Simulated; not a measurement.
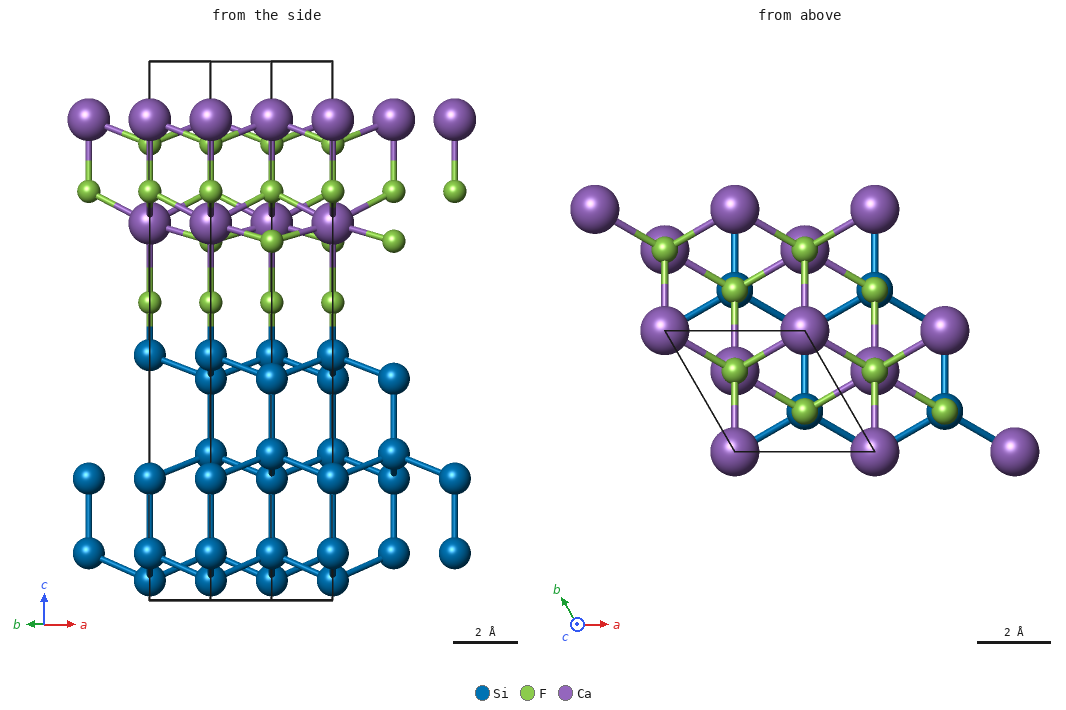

A ball-and-stick picture of a periodic stack of two materials, seen from the side and from above; the box is the simulation cell in a reduced setting, and 2×2 cells are drawn in the plane (a layer on the cell's face shows at both ends).

Which materials form the stack, and in what orientation?

Si (1 1 1) (Fd-3m, 6 atoms) and CaF2 (1 1 1) (Fm-3m, 6 atoms).

Give the in-plane cell and the period of the stack.

The in-plane vectors are 3.87 and 3.87 Å long, those of Si, to which CaF2 is strained; the stack repeats after 17.1 Å.

The atoms and the stacking vector were relaxed with DFT PBE, scalar-relativistic, plane waves, PAW, the in-plane cell held. The two parents, named as they started, are listed structures, not always the stable forms, and thin layers can change their stacking on relaxation.

Timing: the PBE cell relaxation behind this (12 atoms in its input) needed 2.1 min of wall time on 4 threads of Intel Xeon Platinum 8488C (Sapphire Rapids), with a peak memory of 0.88 GiB. The host was shared with other jobs. The program was a development build.
